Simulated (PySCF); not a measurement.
**HF (hydrogen fluoride) at M06-2X/cc-pVTZ**

Aim: the energy change on altering one bond length of HF (hydrogen fluoride) at M06-2X/cc-pVTZ, from 2 runs. The job is set up through a Python script.

Program for the calculation: PySCF 2.14.0.

4 further runs of the same task are left out: 4 set aside as unsound or not needed.

**Measured values to compare with.**

NIST CCCBDB quotes, for the gas: dipole moment 1.82 D.

The results are compared with them further down.

## Step 1: The structure to begin with

The species is HF (2 atoms), meant as a singlet with charge 0. As SMILES, `F`. The shape is that of a PBE0-D4/def2-TZVP optimisation.

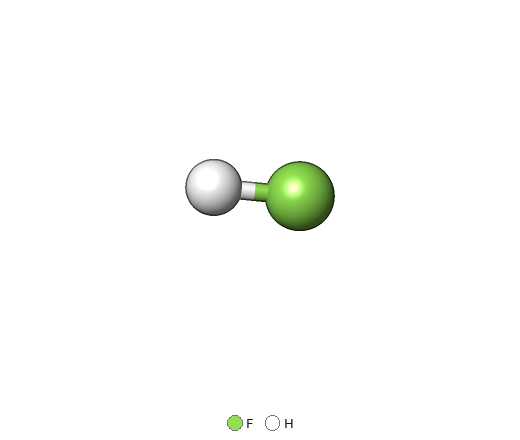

The structure, seen from a chosen angle (fluorine green, hydrogen white).

## Step 2: The energy at M06-2X/cc-pVTZ

calc.py

```python
from pyscf import gto, dft

system = gto.M(
    atom='''
F     -0.736993     0.273254    -0.371142
H      0.736993    -0.273254     0.371142
''',
    verbose=3,
    unit='bohr',
    max_memory=1860,
    basis='cc-pvtz',
    charge=0,
    spin=0,
)

ks = dft.RKS(system)
ks.xc = 'm06-2x'
ks.grids.level = 5
ks.conv_tol = 1e-10
ks.kernel()
if not ks.converged:
    ks = ks.newton().run(ks.mo_coeff, ks.mo_occ)

e_final = ks.e_tot
print('E = %.10f Eh' % e_final)
```

Started as:

```
OMP_NUM_THREADS=1 python calc.py
```

Log:

```text
converged SCF energy = -100.448392356346
E = -100.4483923563 Eh
```

Run time: 3.3 s. Hardware: 1 thread of Arm Neoverse V1, shared host; peak memory 0.26 GiB.

## Step 3: The distorted shape

calc.py

```python
from pyscf import gto, dft

system = gto.M(
    atom='''
F     -0.958163     0.355257    -0.482521
H      0.736993    -0.273254     0.371142
''',
    basis='cc-pvtz',
    max_memory=1860,
    verbose=4,
    unit='bohr',
    spin=0,
)

myscf = dft.RKS(system)
myscf.xc = 'm06-2x'
myscf.grids.level = 5
myscf.conv_tol = 1e-10
myscf.kernel()
if not myscf.converged:
    myscf = myscf.newton().run(myscf.mo_coeff, myscf.mo_occ)

e_final = myscf.e_tot
print('E = %.10f Eh' % e_final)
```

Started as:

```
OMP_NUM_THREADS=1 python calc.py
```

Log:

```text
PySCF version 2.14.0

[INPUT] num. atoms = 2
[INPUT] num. electrons = 10
[INPUT] charge = 0
[INPUT] spin (= nelec alpha-beta = 2S) = 0
[INPUT] symmetry False subgroup None
[INPUT] Mole.unit = bohr
[INPUT] Symbol           X                Y                Z      unit          X                Y                Z       unit  Magmom
[INPUT]  1 F     -0.507038023947   0.187993908420  -0.255339116990 AA   -0.958163000000   0.355257000000  -0.482521000000 Bohr   0.0
[INPUT]  2 H      0.389999900208  -0.144599789593   0.196399888415 AA    0.736993000000  -0.273254000000   0.371142000000 Bohr   0.0

nuclear repulsion = 4.50150799948013
number of shells = 15
number of NR pGTOs = 58
number of NR cGTOs = 44
basis = cc-pvtz
ecp = {}

******** <class 'pyscf.dft.rks.RKS'> ********
method = RKS
initial guess = minao
damping factor = 0
level_shift factor = 0
DIIS = <class 'pyscf.scf.diis.CDIIS'>
diis_start_cycle = 1
diis_space = 8
diis_damp = 0
SCF conv_tol = 1e-10
SCF conv_tol_grad = None
SCF max_cycles = 50
direct_scf = True
direct_scf_tol = 1e-13
XC library pyscf.dft.libxc version 7.0.0
    S. Lehtola, C. Steigemann, M. J.T. Oliveira, and M. A.L. Marques.,  SoftwareX 7, 1–5 (2018)
XC functionals = m06-2x
    Y. Zhao and D. G. Truhlar.,  Theor. Chem. Acc. 120, 215 (2008)
    Y. Zhao and D. G. Truhlar.,  Theor. Chem. Acc. 120, 215 (2008)
radial grids:
    Treutler-Ahlrichs [JCP 102, 346 (1995); DOI:10.1063/1.469408] (M4) radial grids

becke partition: Becke, JCP 88, 2547 (1988); DOI:10.1063/1.454033
pruning grids: <function nwchem_prune>
grids dens level: 5
symmetrized grids: False
atomic radii adjust function: <function treutler_atomic_radii_adjust>
small_rho_cutoff = 0
Set gradient conv threshold to 1e-05
Initial guess from minao.
tot grids = 67424
init E= -100.226185733064
  HOMO = -0.552930273344116  LUMO = -0.00480498602074064  gap/eV = 14.91525
cycle= 1 E= -100.390118815158  delta_E= -0.164  |g|= 0.469  |ddm|= 0.695
  HOMO = -0.381258010892564  LUMO = 0.0285234827480085  gap/eV = 11.15072
cycle= 2 E= -100.386017566261  delta_E= 0.0041  |g|= 0.587  |ddm|= 0.422
  HOMO = -0.491457972794428  LUMO = 0.0203217362243873  gap/eV = 13.92624
cycle= 3 E= -100.432186089687  delta_E= -0.0462  |g|= 0.0272  |ddm|= 0.192
  HOMO = -0.493446227047883  LUMO = 0.0275219609917148  gap/eV = 14.17627
cycle= 4 E= -100.432302115951  delta_E= -0.000116  |g|= 0.007  |ddm|= 0.00994
  HOMO = -0.49568202459014  LUMO = 0.0280157966707346  gap/eV = 14.25054
cycle= 5 E= -100.432311444771  delta_E= -9.33e-06  |g|= 0.000821  |ddm|= 0.00393
  HOMO = -0.495616254120299  LUMO = 0.028078024712908  gap/eV = 14.25045
cycle= 6 E= -100.432311684129  delta_E= -2.39e-07  |g|= 9.18e-05  |ddm|= 0.000668
  HOMO = -0.495637287769181  LUMO = 0.0280830326033836  gap/eV = 14.25116
cycle= 7 E= -100.432311688432  delta_E= -4.3e-09  |g|= 6.09e-06  |ddm|= 0.000109
  HOMO = -0.495639288101625  LUMO = 0.0280828048948543  gap/eV = 14.25120
cycle= 8 E= -100.432311688441  delta_E= -9.11e-12  |g|= 4.71e-07  |ddm|= 6.27e-06
  HOMO = -0.495639335413865  LUMO = 0.0280829043295903  gap/eV = 14.25121
Extra cycle  E= -100.432311688441  delta_E= 2.27e-13  |g|= 2.28e-07  |ddm|= 3.88e-07
converged SCF energy = -100.432311688441
E = -100.4323116884 Eh
```

Wall time 3.3 s (1 thread of Arm Neoverse V1, shared host); peak memory 0.26 GiB.

## Step 4: Outcome

At M06-2X/cc-pVTZ:

| quantity | value |
| --- | --- |
| first shape: total energy | -100.44839 Eh |
| first shape: dipole moment | 1.88 D |
| first shape: HOMO energy | -13.82 eV |
| first shape: LUMO energy | 1.63 eV |
| first shape: HOMO–LUMO gap | 15.45 eV |
| distorted shape: total energy | -100.43231 Eh |
| distorted shape: dipole moment | 2.11 D |
| distorted shape: HOMO energy | -13.49 eV |
| distorted shape: LUMO energy | 0.76 eV |
| distorted shape: HOMO–LUMO gap | 14.25 eV |
| energy change with the F1–H2 bond stretched from 0.920 to 1.058 Å | 0.438 eV |

In words: With the F1–H2 bond stretched from 0.920 to 1.058 Å the energy rises by 0.44 eV (10.1 kcal/mol). The first shape isn't relaxed at this level, so the change isn't measured from a minimum. Experiment gives 1.82 D for the dipole moment (NIST CCCBDB), so the computed value is 0.06 D (3 %) too high.
